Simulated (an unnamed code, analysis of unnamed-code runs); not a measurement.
**CaO (Fm-3m): Sn_Ca, q = +1**

How does the lattice of CaO (Fm-3m) respond to Sn_Ca at charge +1, and which states lie at the filling edge? The model is a cell of 64 host atoms with 1 Ca taken out and 1 Sn put in.

Method: plane-wave PAW DFT, LDA; relaxation and single points of a defect supercell at fixed charge in a uniform background, in the unnamed code.

**1. The starting structure**

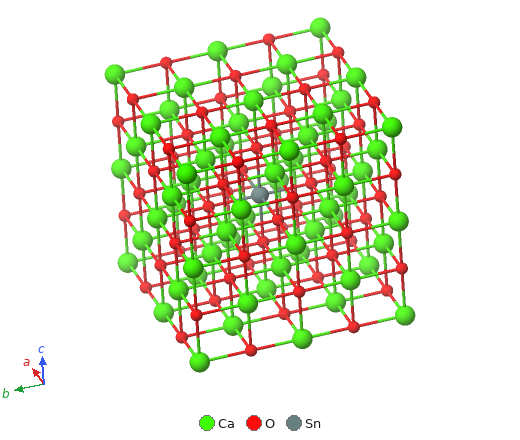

The starting structure, seen from a free direction (calcium green, oxygen red, tin teal). Some periodic images of atoms are drawn too.

The cell holds 64 atoms: 31 Ca, 32 O and 1 Sn. Cell: a = 9.416 Å, b = 9.416 Å, c = 9.416 Å, α = 90.0°, β = 90.0°, γ = 90.0°. It derives from CaO (space group Fm-3m). Nearest the centre at fractional (0.500, 0.500, 0.500): Sn57 at 0.00 Å, O63 at 2.35 Å, O62 at 2.35 Å, O61 at 2.35 Å, O31 at 2.35 Å, O46 at 2.35 Å, O53 at 2.35 Å, Ca58 at 3.33 Å. The cell carries charge +1.

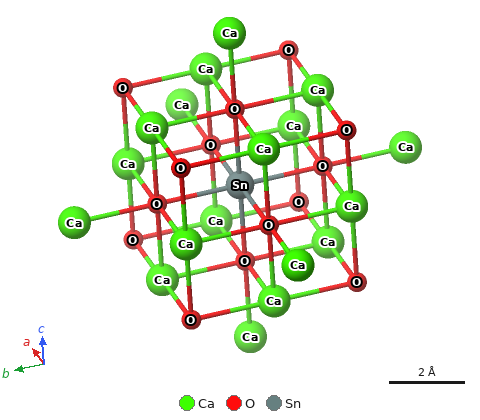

The atoms within 5 Å of the centre.

Coordinates:

```xyz
64
Lattice="9.4158 0.0000 0.0000 0.0000 9.4158 0.0000 0.0000 0.0000 9.4158" Properties=species:S:1:pos:R:3 pbc="T T T"
Ca    0.0000    0.0000    0.0000
Ca    0.0000    2.3540    2.3540
Ca    2.3540    0.0000    2.3540
Ca    2.3540    2.3540    0.0000
O     0.0000    0.0000    2.3540
O     0.0000    2.3540    0.0000
O     2.3540    0.0000    0.0000
O     2.3540    2.3540    2.3540
Ca    0.0000    0.0000    4.7079
Ca    0.0000    2.3540    7.0619
Ca    2.3540    0.0000    7.0619
Ca    2.3540    2.3540    4.7079
O     0.0000    0.0000    7.0619
O     0.0000    2.3540    4.7079
O     2.3540    0.0000    4.7079
O     2.3540    2.3540    7.0619
Ca    0.0000    4.7079    0.0000
Ca    0.0000    7.0619    2.3540
Ca    2.3540    4.7079    2.3540
Ca    2.3540    7.0619    0.0000
O     0.0000    4.7079    2.3540
O     0.0000    7.0619    0.0000
O     2.3540    4.7079    0.0000
O     2.3540    7.0619    2.3540
Ca    0.0000    4.7079    4.7079
Ca    0.0000    7.0619    7.0619
Ca    2.3540    4.7079    7.0619
Ca    2.3540    7.0619    4.7079
O     0.0000    4.7079    7.0619
O     0.0000    7.0619    4.7079
O     2.3540    4.7079    4.7079
O     2.3540    7.0619    7.0619
Ca    4.7079    0.0000    0.0000
Ca    4.7079    2.3540    2.3540
Ca    7.0619    0.0000    2.3540
Ca    7.0619    2.3540    0.0000
O     4.7079    0.0000    2.3540
O     4.7079    2.3540    0.0000
O     7.0619    0.0000    0.0000
O     7.0619    2.3540    2.3540
Ca    4.7079    0.0000    4.7079
Ca    4.7079    2.3540    7.0619
Ca    7.0619    0.0000    7.0619
Ca    7.0619    2.3540    4.7079
O     4.7079    0.0000    7.0619
O     4.7079    2.3540    4.7079
O     7.0619    0.0000    4.7079
O     7.0619    2.3540    7.0619
Ca    4.7079    4.7079    0.0000
Ca    4.7079    7.0619    2.3540
Ca    7.0619    4.7079    2.3540
Ca    7.0619    7.0619    0.0000
O     4.7079    4.7079    2.3540
O     4.7079    7.0619    0.0000
O     7.0619    4.7079    0.0000
O     7.0619    7.0619    2.3540
Sn    4.7079    4.7079    4.7079
Ca    4.7079    7.0619    7.0619
Ca    7.0619    4.7079    7.0619
Ca    7.0619    7.0619    4.7079
O     4.7079    4.7079    7.0619
O     4.7079    7.0619    4.7079
O     7.0619    4.7079    4.7079
O     7.0619    7.0619    7.0619
```

Screening for the image-charge correction: ε∞ = 3.86, ε0 = 15.75, from a response run on this crystal (DFPT, PBEsol) at that run's own cell.

The cell's shortest repeat is 9.4 Å.

Spin is on, and the cell's moment is fixed at 1 μB.

**2. Geometry, LDA**

Random displacements of about 0.05 Å break the site symmetry at the start, so that the relaxation can reach a distorted minimum if there is one. Forces are taken at the zone centre alone. The cell holds 1 electron fewer than the neutral one, with a uniform background that keeps it neutral on the whole. The electron count is odd, so at least one spin is unpaired; this run locks the moment at 1 μB.

File qp1_M1.relax_smeared/input.yaml:

```yaml
crystal:
  lattice:
    - [4.70791184, 0.0, 0.0]
    - [0.0, 4.70791184, 0.0]
    - [0.0, 0.0, 4.70791184]
  atoms:
    - { symbol: Ca, position: [0.0, 0.0, 0.0] }
    - { symbol: Ca, position: [0.0, 0.5, 0.5] }
    - { symbol: Ca, position: [0.5, 0.0, 0.5] }
    - { symbol: Ca, position: [0.5, 0.5, 0.0] }
    - { symbol: O, position: [0.0, 0.0, 0.5] }
    - { symbol: O, position: [0.0, 0.5, 0.0] }
    - { symbol: O, position: [0.5, 0.0, 0.0] }
    - { symbol: O, position: [0.5, 0.5, 0.5] }
  supercell: [2, 2, 2]
  defects: [{ substitution: { at: 56, symbol: Sn } }]
total_charge: 1
basis:
  ecutwfc: 420
  xc_grid: 2
hamiltonian:
  xc: lda
kpoints:
  mp_grid: { grid: [1, 1, 1] }
magnetization:
  spin_polarized: true
  initial_magnetization: 1
  spin_locking: { lock_magnetization: hard }
scf:
  occupations: { method: fermi_dirac, width: 0.01 }
  max_iter: 100
output:
  forces: true
  charged_corrections: { epsilon: 3.86, static_epsilon: 15.75 }
relax:
  f_tol: 0.01
  max_steps: 80
  random_displacement: { amplitude: 0.05, seed: 994 }
checkpoint:
  write: "../qp1_M1.relax_smeared.run"
  compress: false
  write_wavefunctions: true
  write_every: 100000
```

Launch:

```sh
dft run input.yaml --threads 8 --pin off --max-ram 14131MiB --backend cpu --events-out ev --progress --plain --runs-dir out
```

Numbers of over 12 decimals in the logs are rounded to 6 here.

What it wrote:

```text
[... repeated set-up lines and file paths are left out, and long positions are rounded to six places ...]
Engine: dft, aarch64-unknown-linux-gnu
Pseudopotentials: kind: paw
Pseudopotential: Ca, paw, valence charge 10, recommended cutoff 420 eV (normal), Ca.paw
Pseudopotential: O, paw, valence charge 6, recommended cutoff 420 eV (normal), O.paw
Pseudopotential: Sn, paw, valence charge 14, recommended cutoff 420 eV (normal), Sn.paw
Functional definition: SPW92
  exchange = slater_x
  correlation = pw_c
Crystal: 64 atoms, lattice volume = 834.786 Å³
Basis set: ecut = 420 eV, 16279 PW (Γ), exchange–correlation on 128×128×128 points (8 copies of the dense FFT grid, shifted against one another)
Bands: 322, of which v1, the nominal top of the filled ones, is band 258 counted from 1 (257 counted from 0)
Symmetry: 1 space group operations
k-points: 1
Non-local potential: Ca, projectors of the file, l = 0: 3, l = 1: 2, l = 2: 2
Non-local potential: O, projectors of the file, l = 0: 2, l = 1: 2, l = 2: 1
Non-local potential: Sn, projectors of the file, l = 0: 2, l = 1: 2, l = 2: 2, l = 3: 2
PAW form: soft (Blöchl's): semilocal exchange-correlation on the pseudo side does not see the compensation charge
PAW frozen core: Ca, regenerated for the run's functional, and the local potential with it (the file was generated under x = pbe(κ = 0.804, μ = 0.219515), c = pbe(β = 0.066725))
PAW frozen core: O, regenerated for the run's functional, and the local potential with it (the file was generated under x = pbe(κ = 0.804, μ = 0.219515), c = pbe(β = 0.066725))
PAW frozen core: Sn, regenerated for the run's functional, and the local potential with it (the file was generated under x = pbe(κ = 0.804, μ = 0.219515), c = pbe(β = 0.066725))
PAW one-centre angular grid: Ca, 110 points (default); XC on 64 Gauss nodes
PAW one-centre angular grid: O, 110 points (default); XC on 64 Gauss nodes
PAW one-centre angular grid: Sn, 590 points (default); XC on 64 Gauss nodes
Initial density: superposition of atomic densities (chi_scale 0.1, normalization cell, long waves kept (reshape's long-wave potential 0.34 eV rms))
Starting moments: Σ|m| = 1 μB on 64 of 64 sites
Initial wavefunctions: pseudopotential atomic-orbital guess
Functional: x = slater, c = lda
SCF iter   1: F=—  HF=-78752.360985 eV  |F-HF|=—  |Δ(HF+E_count)|=         —  Δρ=5.36e-2 (↑5.36e-2 ↓5.28e-2)  dr2=1.23e2  dr2_m=8.20e-3  M=1.000 μB ∫|m|=1.002 μB  β_m=0.30  ethr=3.10e-3  ⟨swp⟩=9.0  Hψ=3103  notcnv=0  defer=50
preconditioner: auto → Resta (q_TF=auto, 2.517 Å⁻¹)  ε∞=3.7  [insulator: Δε(μ)=1.420 eV  Ē_g=16.620 eV  σ=0.010 eV  W_gap=0.50  n_scr=250 (ndim 8)  ℏωp=27.4 eV  f_vac=0.000  D(μ)=60.90/eV (n_scr^D=690)  ε∞_Penn≈3.7]
spin=Collinear: Resta preconditioning applied to the charge; magnetization (m = ρ↑ − ρ↓) channel mixes plain (no charge-response kernel on spin).
SCF iter   2: F=—  HF=-78727.662829 eV  |F-HF|=—  |Δ(HF+E_count)|=    2.47e1  Δρ=2.10e-2 (↑1.95e-2 ↓2.10e-2)  dr2=2.21e1  dr2_m=5.77e-2  M=1.000 μB ∫|m|=1.053 μB  β_m=0.37  ethr=3.10e-3  ⟨swp⟩=4.0  Hψ=1356  notcnv=0  defer=116
SCF iter   3: F=—  HF=-78722.555852 eV  |F-HF|=—  |Δ(HF+E_count)|=    5.11e0  Δρ=1.14e-2 (↑1.03e-2 ↓1.14e-2)  dr2=5.71e0  dr2_m=4.69e-2  M=1.000 μB ∫|m|=1.089 μB  β_m=0.54  ethr=3.10e-3  ⟨swp⟩=2.5  Hψ=949  notcnv=0  defer=116
SCF iter   4: F=—  HF=-78721.094480 eV  |F-HF|=—  |Δ(HF+E_count)|=    1.46e0  Δρ=3.98e-3 (↑3.98e-3 ↓3.67e-3)  dr2=3.39e-1  dr2_m=2.78e-3  M=1.000 μB ∫|m|=1.102 μB  β_m=0.61  ethr=1.11e-3  ⟨swp⟩=3.5  Hψ=1285  notcnv=0  defer=116
SCF iter   5: F=—  HF=-78721.076559 eV  |F-HF|=—  |Δ(HF+E_count)|=   1.79e-2  Δρ=1.86e-3 (↑1.72e-3 ↓1.86e-3)  dr2=9.99e-2  dr2_m=4.19e-4  M=1.000 μB ∫|m|=1.110 μB  β_m=0.61  ethr=6.58e-5  ⟨swp⟩=4.0  Hψ=1121  notcnv=0  defer=116
SCF iter   6: F=—  HF=-78721.064997 eV  |F-HF|=—  |Δ(HF+E_count)|=   1.16e-2  Δρ=4.28e-4 (↑4.28e-4 ↓4.00e-4)  dr2=5.47e-3  dr2_m=2.83e-5  M=1.000 μB ∫|m|=1.114 μB  β_m=0.66  ethr=1.94e-5  ⟨swp⟩=4.0  Hψ=809  notcnv=0  defer=116
SCF iter   7: F=—  HF=-78721.065087 eV  |F-HF|=—  |Δ(HF+E_count)|=   8.99e-5  Δρ=1.73e-4 (↑1.72e-4 ↓1.73e-4)  dr2=8.04e-4  dr2_m=3.64e-6  M=1.000 μB ∫|m|=1.115 μB  β_m=0.72  ethr=1.06e-6  ⟨swp⟩=3.0  Hψ=798  notcnv=0  defer=116
SCF iter   8: F=—  HF=-78721.067459 eV  |F-HF|=—  |Δ(HF+E_count)|=   2.37e-3  Δρ=1.29e-4 (↑1.16e-4 ↓1.29e-4)  dr2=4.29e-4  dr2_m=1.51e-6  M=1.000 μB ∫|m|=1.116 μB  β_m=0.60  ethr=1.56e-7  ⟨swp⟩=2.5  Hψ=1127  notcnv=0  defer=116
SCF iter   9: F=—  HF=-78721.067383 eV  |F-HF|=—  |Δ(HF+E_count)|=   7.54e-5  Δρ=1.94e-5 (↑1.83e-5 ↓1.94e-5)  dr2=7.49e-6  dr2_m=1.48e-7  M=1.000 μB ∫|m|=1.116 μB  β_m=0.76  ethr=8.33e-8  ⟨swp⟩=2.5  Hψ=786  notcnv=0  defer=116
SCF iter  10: F=—  HF=-78721.067385 eV  |F-HF|=—  |Δ(HF+E_count)|=   1.47e-6  Δρ=1.05e-5 (↑9.44e-6 ↓1.05e-5)  dr2=2.92e-6  dr2_m=1.44e-8  M=1.000 μB ∫|m|=1.116 μB  β_m=0.68  ethr=4.85e-10  ⟨swp⟩=5.0  Hψ=1901  notcnv=0
SCF iter  11: F=-78721.067384 eV  HF=-78721.067384 eV  |F-HF|=1.57e-7  |Δ(HF+E_count)|=   4.98e-7  Δρ=2.76e-6 (↑2.76e-6 ↓2.68e-6)  dr2=2.48e-7  dr2_m=2.32e-9  M=1.000 μB ∫|m|=1.116 μB  ethr=4.85e-10  ⟨swp⟩=4.5  Hψ=1553  notcnv=0
SCF 1 converged in 11 iterations: F = -78721.067384 eV  dr2 = 2.48e-7
  greatest PAW one-centre occupation: 0.996 electrons in one spin orbital (limit 2), on the Ca atom at site 40 (counted from 0), in its partial waves of l = 0
relax step   1: F+E_penalty+E_count = -78721.06738417 eV  Δ(F+E_penalty+E_count) = +0.000e0 eV  max|allowed force component| = 1.017e0 eV/Å  Δτ_max = 0.0000 Å  (11 SCF iters, dr2 threshold 2.50e-6 eV, accepted)
[... the SCF cycles and remarks between the steps are left out from here to the last step ...]
relax step   2: F+E_penalty+E_count = -78721.50648952 eV  Δ(F+E_penalty+E_count) = -4.391e-1 eV  max|allowed force component| = 7.549e-1 eV/Å  Δτ_max = 0.1240 Å  (7 SCF iters, dr2 threshold 6.47e-5 eV, accepted)
relax step   3: F+E_penalty+E_count = -78722.04857302 eV  Δ(F+E_penalty+E_count) = -5.421e-1 eV  max|allowed force component| = 1.681e-1 eV/Å  Δτ_max = 0.0713 Å  (6 SCF iters, dr2 threshold 3.56e-5 eV, accepted)
relax step   4: F+E_penalty+E_count = -78722.05913466 eV  Δ(F+E_penalty+E_count) = -1.056e-2 eV  max|allowed force component| = 5.087e-3 eV/Å  Δτ_max = 0.0292 Å  (7 SCF iters, dr2 threshold 1.77e-6 eV, accepted)
iter 1 solved again at ethr=7.48e-12 eV; its pass at ethr=3.10e-3 eV (dr2=3.85e-8 eV) is discarded
SCF iter   1: F=—  HF=-78722.059135 eV  |F-HF|=—  |Δ(HF+E_count)|=         —  Δρ=1.42e-6 (↑1.15e-6 ↓1.42e-6)  dr2=3.70e-8  dr2_m=1.04e-9  M=1.000 μB ∫|m|=1.109 μB  β_m=0.30  ethr=7.48e-12  ⟨swp⟩=1.0  Hψ=1792  notcnv=0  defer=116
iter 2 did not close the SCF: its close was put off for a magnetic moment that had not settled (scf_convergence_deferred on its scf_iter line)
SCF iter   2: F=-78722.059135 eV  HF=-78722.059135 eV  |F-HF|=1.76e-9  |Δ(HF+E_count)|=   4.22e-9  Δρ=8.19e-7 (↑6.14e-7 ↓8.19e-7)  dr2=1.06e-8  dr2_m=6.00e-10  M=1.000 μB ∫|m|=1.109 μB  β_m=0.42  ethr=7.18e-12  ⟨swp⟩=3.0  Hψ=1132  notcnv=0
SCF iter   3: F=-78722.059135 eV  HF=-78722.059135 eV  |F-HF|=3.64e-10  |Δ(HF+E_count)|=  3.20e-10  Δρ=4.00e-7 (↑3.27e-7 ↓4.00e-7)  dr2=3.24e-9  dr2_m=1.78e-10  M=1.000 μB ∫|m|=1.109 μB  ethr=2.06e-12  ⟨swp⟩=1.0  Hψ=1410  notcnv=0
SCF 5 converged in 3 iterations: F = -78722.059135 eV  dr2 = 3.24e-9
relax step   5: F+E_penalty+E_count = -78722.05913468 eV  Δ(F+E_penalty+E_count) = -1.660e-8 eV  max|allowed force component| = 5.077e-3 eV/Å  Δτ_max = 0.0000 Å  (3 SCF iters, accepted)
NSCF: frozen V_eff on 1 k-points
the band table was solved once a step of the walk had ended and its energy, with any forces and stress, was formed, with the checks that follow a solve (2600 applications of the Hamiltonian). They found nothing against the state; [...]
SCF converged after 3 iterations
Magnetization: 1.0000 μB (258.0000 up, 257.0000 down)
Absolute magnetization: 1.0603 μB (∫|ρ↑−ρ↓|, with the PAW one-centre terms)
Spin contamination: 0.0005 ħ² per cell (⟨S²⟩ above its minimum at these occupations)
Per-site moments (μB) at R_I (Å): [(1.364960040421709e-5, 0.973016), (4.094808163038269e-5, 0.968495), (4.09478328287555e-5, 0.968449), [... 61 left out ...]
Free energy (F): -78722.059135 eV
Harris-Foulkes:  -78722.059135 eV  (|F-HF|=3.64e-10)
Internal energy: -78722.059135 eV  (E = F + TS)
E sigma→0 (E₀):  -78722.059135 eV
Fermi energy:    10.213215 (↑ 10.853888, ↓ 9.257223) eV
--- Per-component energies (eV) ---
  E_band       = -2866.435712
  E_kinetic    = 14486.566966
  E_local      = -27656.623928  (includes V_loc(G=0)·N_el)
  E_nonlocal   = 3648.113811
  E_hartree    = 9339.371805
  E_xc         = -6960.642103
  E_vxc        = -8444.370223  (∫ρ·V_xc dr)
  E_paw        = -34009.816781  (= ΣΔE_a)
  E_vpaw       = -3578.945389  (= ΣTr[D̂ρ^β])
  E_aug_tail   = 0.079610  (compensation charges beyond the density's cutoff)
  E_ewald      = -37581.413039
  E_core_change = 12.304525  (= ΣΔE_core)
  E_smearing   = -0.000000  (= −TS)
  E_closure    = -0.000000  (closes the sum)
  E_deformation_potential = 20.417463  (in the stress; not in F)
  Σ components = -78722.059135   (vs F -78722.059135, Δ=0.00e0)
--- Forces (eV/Å), atoms counted from 1 ---
  atom   1  Ca     0.00034018    -0.00102430     0.00061045
  atom   2  Ca     0.00107484    -0.00103978     0.00096648
  [... 9 atoms left out ...]
  atom  12  Ca     0.00385346     0.00388597     0.00030632
  [... 18 atoms left out ...]
  atom  31  O     -0.00352275     0.00033179     0.00032033
  [... 2 atoms left out ...]
  atom  34  Ca     0.00134860     0.00233908     0.00399092
  [... 7 atoms left out ...]
  atom  42  Ca     0.00042981     0.00335370    -0.00269768
  [... 3 atoms left out ...]
  atom  46  O     -0.00003818    -0.00011937    -0.00011806
  [... 6 atoms left out ...]
  atom  53  O     -0.00002395    -0.00006144    -0.00154201
  [... 3 atoms left out ...]
  atom  57  Sn     0.00097539    -0.00029654    -0.00040178
  [... 3 atoms left out ...]
  atom  61  O      0.00021611    -0.00018987     0.00195119
  atom  62  O     -0.00019944     0.00268710    -0.00008091
  atom  63  O      0.00124558    -0.00049383    -0.00003228
  [... 1 atom left out ...]
  max |Σ_I F_I| component: 1.26e-5 eV/Å
--- Charged-cell corrections in eV (Makov–Payne, q = +1.000 e, ε = 15.750) ---
  F (periodic)     = -78722.059135  (uncorrected; the corrections below are reported, never added to it)
  E_corr1          = +0.137749  (monopole, q²α_M/2εL)
  F Makov-Payne    = -78721.921386  (F + E_corr1; no measured alignment; for a localised charge, not one spread in a band: unchecked)
  no potential alignment in this run, which stands beside a crystal: run the host's input off dft write-host-input, and read the two finished runs by dft place-levels (neither reads a slab, a wire or a sheet, whose cell leaves a vacuum)
--- Band table (eV) ---
  k-point 0 ↑: bands = ["-28.8434", "-28.8180", "-28.8177", "-28.7378", [... 314 left out ...] "16.1060", "16.1061", "16.1062", "16.1367"]
  k-point 0 ↓: bands = ["-28.8329", "-28.8034", "-28.8032", "-28.7331", [... 314 left out ...] "16.1293", "16.1294", "16.1295", "16.1448"]
--- Relaxed structure (5 steps of the walk, 5 accepted, 0 SCFs on fresh bases) ---
  F+E_penalty+E_count = -78722.05913468 eV   max|allowed force component| = 5.077e-3 eV/Å
  atoms:
    - { symbol: Ca, position: [-0.000772, -0.000199, -0.000287] }
    - { symbol: Ca, position: [-0.000782, 0.249187, 0.249103] }
    [... 9 atoms left out ...]
    - { symbol: Ca, position: [0.247317, 0.247828, 0.499722] }
    [... 18 atoms left out ...]
    - { symbol: O, position: [0.254671, 0.499768, 0.499728] }
    [... 2 atoms left out ...]
    - { symbol: Ca, position: [0.499208, 0.247870, 0.247817] }
    [... 7 atoms left out ...]
    - { symbol: Ca, position: [0.499227, 0.247842, 0.751628] }
    [... 3 atoms left out ...]
    - { symbol: O, position: [0.499238, 0.254949, 0.499739] }
    [... 6 atoms left out ...]
    - { symbol: O, position: [0.499236, 0.499779, 0.255028] }
    [... 3 atoms left out ...]
    - { symbol: Sn, position: [0.499201, 0.499801, 0.499731] }
    [... 3 atoms left out ...]
    - { symbol: O, position: [0.499236, 0.499772, 0.744425] }
    - { symbol: O, position: [0.499238, 0.744362, 0.499735] }
    - { symbol: O, position: [0.744039, 0.499779, 0.499734] }
    [... 1 atom left out ...]
```

Elapsed: 36 s, on 8 threads of Arm Neoverse V1, shared host; peak memory 1.8 GiB; 4.4 min of CPU time.

Relaxation path:

```
step  energy less that of the first step (eV)  largest force component (eV/Å)
   1                                   0.0000                          1.0171
   2                                  -0.4391                          0.7549
   3                                  -0.9812                          0.1681
   4                                  -0.9918                          0.0051
   5                                  -0.9918                          0.0051
```

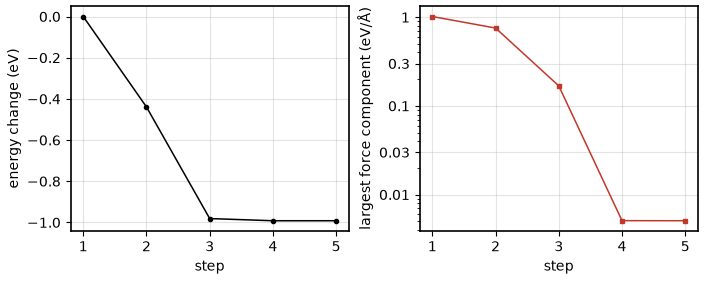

Energy and largest force along the relaxation.

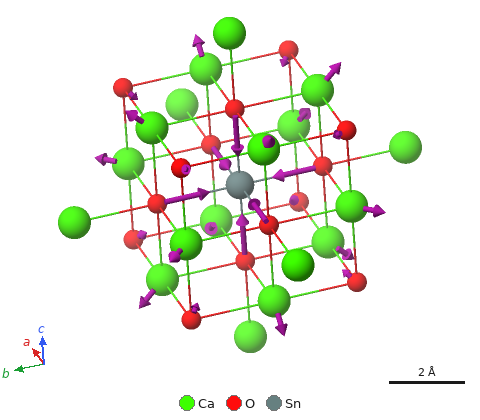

Displacements in the relaxation from the typed sites near the centre, exaggerated, the mean shift taken out; the longest in the cell stands for 0.05 Å.

The atoms that moved most (Å, from the sites as typed, ahead of the random displacement, the mean shift of all atoms taken out):

```
atom      dx      dy      dz  length
 O31   0.051   0.000   0.000   0.051
 O62   0.000  -0.051   0.000   0.051
 O61   0.000   0.000  -0.050   0.050
 O53   0.000   0.000   0.050   0.050
 O63  -0.049   0.000   0.000   0.049
 O46   0.000   0.049   0.000   0.049
Ca28  -0.018   0.018   0.000   0.026
Ca50   0.000   0.018  -0.018   0.026
```

The largest force component ends at 0.0051 eV/Å, within the tolerance of 0.01 eV/Å. The energy fell by 0.99 eV, counted from the randomly displaced start.

Neighbours of Sn57 at the end:

```
atom  distance (Å)
 O31         2.302
 O62         2.303
 O61         2.304
 O53         2.304
 O63         2.305
 O46         2.305
Ca27         3.354
Ca58         3.354
Ca28         3.355
Ca34         3.355
Ca19         3.355
Ca60         3.355
Ca42         3.355
Ca12         3.355
Ca44         3.355
Ca51         3.355
```

[end of part 1 of 2]

[Logs are printed without paths, hosts, clocks, repeated set-up lines and the standing remarks that a program may print on its own settings, such as how far it seeks lower states.]

[Hosts, paths, dates, database ids (printed as entryN), source tags and the programs' standing remarks are cut or masked in the printed files.]

[A defect's name tells the site on which it was built; relaxed atoms can leave that site.]

[For some hosts the program warned that the k-mesh of the response run may be too coarse for force constants and the static dielectric constant; such warnings are not shown here.]
